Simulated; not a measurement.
# Al on the S site in Al₂HgS₄: how the atoms around it move

Al on the S site in Al₂HgS₄, a crystal with space group Fd3̄m: charge state −1, in a supercell of 56 atoms. The atoms were relaxed with PBEsol.

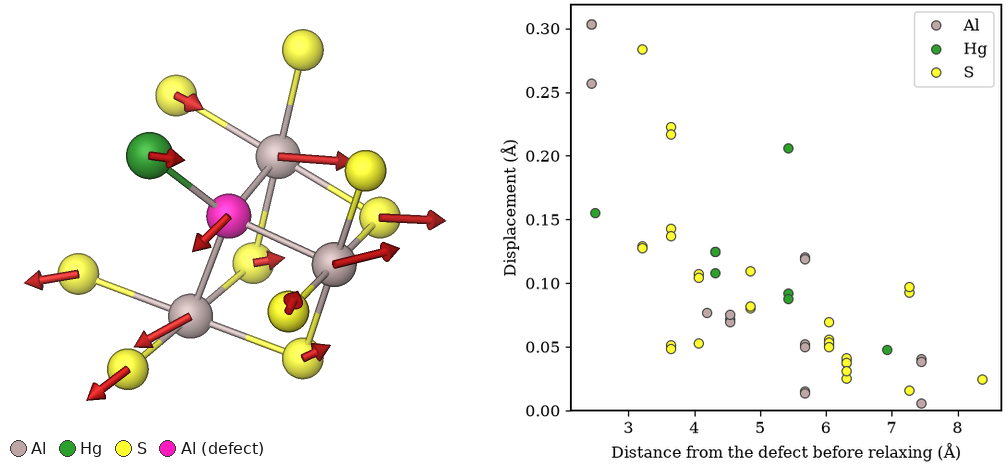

Left: the surroundings of the defect before relaxing, with arrows 5 times as long as the displacements. Right: how far each other atom moves.

The nearest neighbours of the Al atom are three Al and one Hg. Some of them move toward it and others away: Al from 2.43 Å to 2.42–2.69 Å; Hg from 2.49 Å to 2.38 Å. Most of their motion is sideways. Al itself leaves the site's centre by 0.21 Å. The largest displacement of another atom is 0.30 Å; beyond 5.1 Å, half the shortest distance between a defect and its periodic image, no atom moves by more than 0.21 Å.

The run (relaxation of atoms, PBEsol, Al17Hg8S31, 56 atoms, charge -1, k-mesh 1×1×1, cutoff 420 eV) took 42 s on 4 threads of Intel Xeon 6975P-C (Granite Rapids), shared host.
